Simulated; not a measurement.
# Phonons of Ti

Ti (space group Fm3̄m, No. 225), a = 4.056 Å. Frequencies computed with PBEsol from force constants that density-functional perturbation theory gave on 6 × 6 × 6 wavevectors (a plane-wave cutoff of 420 eV and 18 × 18 × 18 k-points), at the computed lattice constants. The density of states beside it is slightly smoothed.

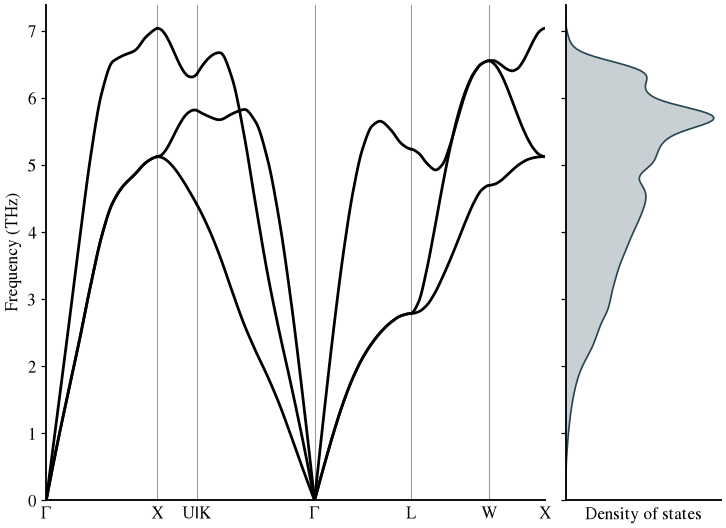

The top of the dispersion is 7.04 THz, reached at X. Half of the modes lie below 4.92 THz, and the density of states is highest near 5.70 THz. The slopes of the acoustic branches next to Γ give speeds of sound towards X of 3.4 km/s for the two transverse waves and 5.2 km/s for the longitudinal one. Along Γ–X, for example, the two lowest branches coincide: they are the transverse acoustic pair, which reaches 5.13 THz at X. The zero-point energy comes to 29.1 meV per atom.

Ti normally takes another structure (P6₃/mmc).

The underlying crystal structure is not the ambient form of Ti, or its cell was measured under non-ambient conditions.

Measured cost: 9.6 min on 4 threads of Arm Neoverse V2, shared host (DFPT phonons and electron-phonon coupling, PBEsol, Ti, 1 atom, k-mesh 18×18×18, cutoff 420 eV, q-mesh 6×6×6, dense mesh 24×24×24).
